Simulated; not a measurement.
# Molecular dynamics, with input and output: CH₆Al₂ (part 1 of 2)

- system: CH₆Al₂, SMILES [AlH2][CH2][AlH2]
- method: RKS BLYP/6-31G*

The geometry comes from this level: PBE0-D4/def2-TZVP. Figures and captions count atoms from 1; the log counts them from 0 in places.

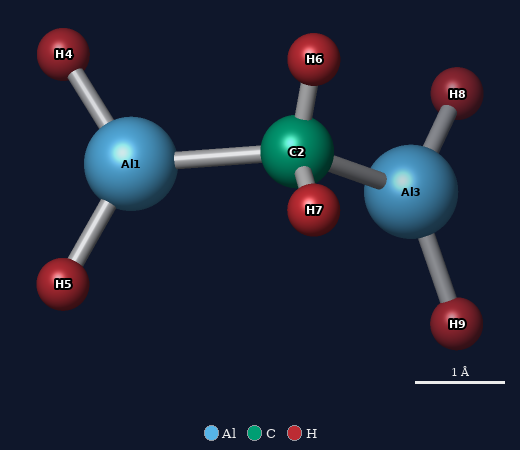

Fig. 1: The starting structure (ball-and-stick view, seen at a tilt; atoms are numbered from 1 in the order of the input). Sticks mark near contacts. Bond lengths as drawn: Al–C 1.94 Å, Al–H 1.59 Å and C–H 1.10 Å.

Input:
```yaml
crystal:
  periodic: [false, false, false]
  atoms:
    - {symbol: Al, position_ang: [-0.769195, 0.897389, -1.195757]}
    - {symbol: C, position_ang: [0.680357, 0.065788, -0.218086]}
    - {symbol: Al, position_ang: [0.253295, -0.964198, 1.364734]}
    - {symbol: H, position_ang: [-1.506839, 0.101083, -2.355834]}
    - {symbol: H, position_ang: [-1.244270, 2.365856, -0.819099]}
    - {symbol: H, position_ang: [1.190453, -0.611957, -0.914454]}
    - {symbol: H, position_ang: [1.359807, 0.868964, 0.094442]}
    - {symbol: H, position_ang: [-0.065103, -2.515883, 1.242829]}
    - {symbol: H, position_ang: [0.189995, -0.253340, 2.784124]}
basis:
  gaussian: {orbitals: "6-31G*"}
hamiltonian: {xc: {name: BLYP}}
md: {timestep: 0.5 fs, n_steps: 20, ensemble: nvt_langevin, temperature: 300, initial_velocities: maxwell_boltzmann, friction: 0.01, seed: 785}
```

Machine: 2 threads of Arm Neoverse V2, 23 GiB of memory available, shared host.

Launched with:
```bash
dft run in.yaml --threads 2 --pin off --events-out ev --progress --plain --max-ram 4352MiB
```

What the program printed:
```
Functional definition: BLYP
  name "BLYP"
  cite "Becke, Phys. Rev. A 38, 3098 (1988) doi:10.1103/PhysRevA.38.3098"
  cite "Lee, Yang & Parr, Phys. Rev. B 37, 785 (1988) doi:10.1103/PhysRevB.37.785"
  parameter beta = 0.0042
  parameter a = 0.04918
  parameter b = 0.132
  parameter c = 0.2533
  parameter d = 0.349
  exchange = b88_x(beta = beta)
  correlation = lyp_c(a = a, b = b, c = c, d = d)
847 factors; their error is unknown
mean field evaluation 1: about -14315.7710 eV, gradient 6.4e1 eV
mean field evaluation 2: about -14284.9674 eV, gradient 1.0e2 eV
mean field evaluation 4: about -14326.0369 eV, gradient 4.6e0 eV
mean field evaluation 8: about -14326.1332 eV, gradient 5.8e-2 eV
mean field evaluation 16: about -14326.1048 eV, gradient 1.6e-5 eV
mean field -14326.10482176 eV, -526.4746416172 hartree, gradient 1.6e-5 eV, S^2 0.000000; 0 other end points of the search recorded, 0 dependent functions left out
the calculation of the forces begins
reference -14326.10523907 eV, -526.4746569530 hartree; 19, 19 occupied and 46, 46 virtual orbitals, 847 factors
md step     0: t =     0.00 fs  T =   266.7 K  F+E_penalty+E_count = -14326.10482176 eV  E_kin = 0.310224 eV  (25 SCF iters)
these checks for a lower state are left out or cut short: starts, cluster_reference, orbital_swaps, neighbouring_geometries, increment
847 factors; their error is unknown
mean field -14326.09947374 eV, -526.4744450810 hartree, gradient 1.3e-5 eV, S^2 0.000000; 0 other end points of the search recorded, 0 dependent functions left out
[... from here on the field's lines of each further geometry are left out, up to the last ...]
md step     1: t =     0.50 fs  T =   262.6 K  F+E_penalty+E_count = -14326.09947374 eV  E_kin = 0.305486 eV  (26 SCF iters)
md step     2: t =     1.00 fs  T =   250.9 K  F+E_penalty+E_count = -14326.08667249 eV  E_kin = 0.291850 eV  (27 SCF iters)
md step     3: t =     1.50 fs  T =   236.9 K  F+E_penalty+E_count = -14326.07028403 eV  E_kin = 0.275578 eV  (27 SCF iters)
md step     4: t =     2.00 fs  T =   235.7 K  F+E_penalty+E_count = -14326.05581301 eV  E_kin = 0.274240 eV  (27 SCF iters)
md step     5: t =     2.50 fs  T =   228.5 K  F+E_penalty+E_count = -14326.04585959 eV  E_kin = 0.265821 eV  (27 SCF iters)
md step     6: t =     3.00 fs  T =   223.3 K  F+E_penalty+E_count = -14326.03954846 eV  E_kin = 0.259794 eV  (27 SCF iters)
md step     7: t =     3.50 fs  T =   206.4 K  F+E_penalty+E_count = -14326.03502585 eV  E_kin = 0.240125 eV  (28 SCF iters)
md step     8: t =     4.00 fs  T =   215.9 K  F+E_penalty+E_count = -14326.03073005 eV  E_kin = 0.251201 eV  (27 SCF iters)
md step     9: t =     4.50 fs  T =   233.4 K  F+E_penalty+E_count = -14326.02439978 eV  E_kin = 0.271533 eV  (27 SCF iters)
md step    10: t =     5.00 fs  T =   230.2 K  F+E_penalty+E_count = -14326.01243739 eV  E_kin = 0.267855 eV  (27 SCF iters)
md step    11: t =     5.50 fs  T =   216.9 K  F+E_penalty+E_count = -14325.99431710 eV  E_kin = 0.252298 eV  (27 SCF iters)
md step    12: t =     6.00 fs  T =   191.9 K  F+E_penalty+E_count = -14325.97353983 eV  E_kin = 0.223189 eV  (27 SCF iters)
md step    13: t =     6.50 fs  T =   170.6 K  F+E_penalty+E_count = -14325.95519451 eV  E_kin = 0.198493 eV  (28 SCF iters)
md step    14: t =     7.00 fs  T =   172.2 K  F+E_penalty+E_count = -14325.94317859 eV  E_kin = 0.200294 eV  (28 SCF iters)
md step    15: t =     7.50 fs  T =   157.9 K  F+E_penalty+E_count = -14325.93859594 eV  E_kin = 0.183654 eV  (27 SCF iters)
md step    16: t =     8.00 fs  T =   158.0 K  F+E_penalty+E_count = -14325.94084964 eV  E_kin = 0.183801 eV  (27 SCF iters)
md step    17: t =     8.50 fs  T =   153.6 K  F+E_penalty+E_count = -14325.94786200 eV  E_kin = 0.178713 eV  (28 SCF iters)
md step    18: t =     9.00 fs  T =   168.5 K  F+E_penalty+E_count = -14325.95700778 eV  E_kin = 0.196034 eV  (26 SCF iters)
md step    19: t =     9.50 fs  T =   197.9 K  F+E_penalty+E_count = -14325.96625326 eV  E_kin = 0.230208 eV  (27 SCF iters)
the calculation of the forces begins
reference -14325.97102793 eV, -526.4697247845 hartree; 19, 19 occupied and 46, 46 virtual orbitals, 847 factors
847 factors; their error is unknown
mean field -14325.97060919 eV, -526.4697093960 hartree, gradient 1.5e-5 eV, S^2 0.000000; 1 other end points of the search recorded, 0 dependent functions left out
the calculation of the forces begins
reference -14325.97102793 eV, -526.4697247845 hartree; 19, 19 occupied and 46, 46 virtual orbitals, 847 factors
md step    20: t =    10.00 fs  T =   207.8 K  F+E_penalty+E_count = -14325.97060919 eV  E_kin = 0.241783 eV  (26 SCF iters)
```

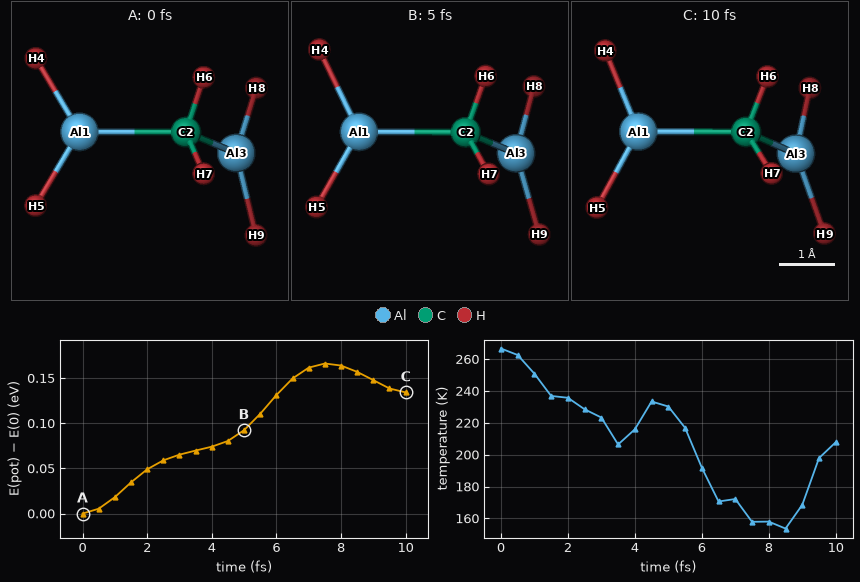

Fig. 2: Frames of the molecular dynamics (ball-and-stick, seen at a tilt) above the curves, on which the letters mark them. The trajectory kept here has 21 frames over 10 fs. The temperature starts at 267 K, ranges from 154 to 267 K and averages 184 K over the second half. The potential energy ends 0.134 eV above its first value. After an unweighted best fit of the last frame on the first, the root-mean-square displacement is 0.13 Å, and H4 has moved furthest (0.23 Å).

```
Total energy: -14325.97102793 eV, -526.4697247845 hartree
Atom 0 at    -0.821243     0.873162    -1.183685 Å, force     0.980983     0.284521    -0.213667 eV/Å
Atom 1 at     0.712199     0.084222    -0.249716 Å, force     0.226630    -0.104071     0.798380 eV/Å
Atom 2 at     0.270375    -0.941074     1.382480 Å, force    -0.049608    -0.261579     0.036250 eV/Å
Atom 3 at    -1.209291     0.064871    -2.499198 Å, force    -0.421042     0.023103    -0.004945 eV/Å
Atom 4 at    -1.238972     2.372772    -0.782643 Å, force    -0.276918    -0.191350    -0.022840 eV/Å
Atom 5 at     1.203939    -0.684297    -0.875027 Å, force    -0.076011     0.101940    -0.173110 eV/Å
Atom 6 at     1.476457     0.806297     0.136178 Å, force    -0.417056    -0.031255    -0.327677 eV/Å
Atom 7 at    -0.170059    -2.484456     1.245984 Å, force     0.006153     0.070945    -0.021396 eV/Å
Atom 8 at     0.315757    -0.343645     2.870800 Å, force     0.026869     0.107746    -0.070995 eV/Å
Dipole moment:     0.072522     0.044790    -0.039261 e Å
```

Trajectory as extended XYZ (Å, eV, eV/Å), 21 frames, from step=0 to step=20:
```
9
Properties=species:S:1:pos:R:3:forces:R:3 step=0 time_fs=0.0 energy=-14326.10482 temperature=266.7
Al   -0.7692    0.8974   -1.1958   -0.1575   0.0917  -0.1081
C     0.6804    0.0658   -0.2181    0.0493   0.0052  -0.0161
Al    0.2533   -0.9642    1.3647   -0.0450  -0.1131   0.1734
H    -1.5068    0.1011   -2.3558   -0.0812  -0.0790  -0.1229
H    -1.2443    2.3659   -0.8191   -0.0544   0.1541   0.0355
H     1.1905   -0.6120   -0.9145    0.1434  -0.1786  -0.1869
H     1.3598    0.8690    0.0944    0.1882   0.2137   0.0800
H    -0.0651   -2.5159    1.2428   -0.0346  -0.1634  -0.0068
H     0.1900   -0.2533    2.7841   -0.0082   0.0695   0.1518
9
Properties=species:S:1:pos:R:3:forces:R:3 step=1 time_fs=0.5 energy=-14326.09947 temperature=262.6
Al   -0.7717    0.8958   -1.1947   -0.1582   0.0495  -0.2197
C     0.6824    0.0676   -0.2201   -0.2760  -0.1497   0.0665
Al    0.2546   -0.9623    1.3649   -0.0815  -0.2175   0.1714
H    -1.4944    0.0943   -2.3744   -0.0387  -0.0086  -0.0139
H    -1.2403    2.3679   -0.8206   -0.0714   0.1342   0.0340
H     1.1862   -0.6113   -0.9094    0.2382  -0.3105  -0.3303
H     1.3593    0.8565    0.0962    0.3986   0.4906   0.1653
H    -0.0737   -2.5207    1.2441   -0.0102  -0.0594  -0.0042
H     0.1936   -0.2585    2.7894   -0.0008   0.0714   0.1310
9
Properties=species:S:1:pos:R:3:forces:R:3 step=2 time_fs=1.0 energy=-14326.08667 temperature=250.9
Al   -0.7743    0.8944   -1.1935   -0.1554   0.0104  -0.3309
C     0.6844    0.0695   -0.2221   -0.5868  -0.3041   0.1361
Al    0.2560   -0.9606    1.3651   -0.1198  -0.3175   0.1757
H    -1.4824    0.0873   -2.3924    0.0004   0.0620   0.0962
H    -1.2362    2.3704   -0.8215   -0.0867   0.1094   0.0307
H     1.1829   -0.6117   -0.9036    0.3219  -0.4308  -0.4635
H     1.3592    0.8450    0.0981    0.6041   0.7551   0.2521
H    -0.0822   -2.5259    1.2454    0.0156   0.0452  -0.0021
H     0.1969   -0.2636    2.7950    0.0067   0.0703   0.1057
9
Properties=species:S:1:pos:R:3:forces:R:3 step=3 time_fs=1.5 energy=-14326.07028 temperature=236.9
Al   -0.7769    0.8931   -1.1923   -0.1473  -0.0300  -0.4410
C     0.6862    0.0715   -0.2239   -0.8301  -0.4403   0.1862
Al    0.2574   -0.9589    1.3653   -0.1595  -0.4145   0.1842
H    -1.4706    0.0803   -2.4101    0.0349   0.1296   0.2038
H    -1.2325    2.3726   -0.8224   -0.1023   0.0885   0.0286
H     1.1803   -0.6137   -0.8982    0.3795  -0.5134  -0.5595
H     1.3608    0.8353    0.1003    0.7673   0.9616   0.3201
H    -0.0909   -2.5317    1.2467    0.0432   0.1515  -0.0002
H     0.2000   -0.2682    2.8007    0.0143   0.0670   0.0779
9
Properties=species:S:1:pos:R:3:forces:R:3 step=4 time_fs=2.0 energy=-14326.05581 temperature=235.7
Al   -0.7796    0.8918   -1.1912   -0.1278  -0.0653  -0.5405
C     0.6882    0.0735   -0.2257   -0.9641  -0.5388   0.2147
Al    0.2588   -0.9573    1.3656   -0.1955  -0.4995   0.1909
H    -1.4575    0.0734   -2.4275    0.0608   0.1910   0.3026
H    -1.2295    2.3744   -0.8229   -0.1178   0.0678   0.0260
H     1.1782   -0.6176   -0.8945    0.3998  -0.5366  -0.5976
H     1.3648    0.8282    0.1031    0.8544   1.0711   0.3492
H    -0.0994   -2.5366    1.2479    0.0687   0.2449   0.0005
H     0.2027   -0.2729    2.8060    0.0216   0.0654   0.0542
9
Properties=species:S:1:pos:R:3:forces:R:3 step=5 time_fs=2.5 energy=-14326.04586 temperature=228.5
Al   -0.7824    0.8906   -1.1902   -0.0984  -0.0911  -0.6283
C     0.6900    0.0754   -0.2274   -0.9783  -0.6140   0.2120
Al    0.2601   -0.9558    1.3659   -0.2241  -0.5691   0.1934
H    -1.4434    0.0665   -2.4443    0.0785   0.2478   0.3936
H    -1.2271    2.3764   -0.8221   -0.1320   0.0411   0.0208
H     1.1774   -0.6235   -0.8927    0.3732  -0.4897  -0.5682
H     1.3711    0.8229    0.1068    0.8638   1.0888   0.3396
H    -0.1070   -2.5404    1.2496    0.0896   0.3191  -0.0006
H     0.2059   -0.2776    2.8106    0.0277   0.0671   0.0375
9
Properties=species:S:1:pos:R:3:forces:R:3 step=6 time_fs=3.0 energy=-14326.03955 temperature=223.3
Al   -0.7851    0.8893   -1.1893   -0.0680  -0.1054  -0.7119
C     0.6915    0.0771   -0.2290   -0.8772  -0.6769   0.1838
Al    0.2613   -0.9545    1.3663   -0.2456  -0.6316   0.1874
H    -1.4287    0.0597   -2.4609    0.0910   0.3028   0.4811
H    -1.2245    2.3789   -0.8203   -0.1442   0.0061   0.0126
H     1.1780   -0.6309   -0.8928    0.3027  -0.3760  -0.4760
H     1.3789    0.8196    0.1113    0.8017   1.0255   0.2948
H    -0.1136   -2.5438    1.2518    0.1074   0.3827  -0.0026
H     0.2100   -0.2821    2.8142    0.0322   0.0727   0.0308
```

The run behind this (9 atoms in its input) took 21 s of wall time on 2 threads of Arm Neoverse V2. The machine was shared, so the time is rough. The program was a development build.
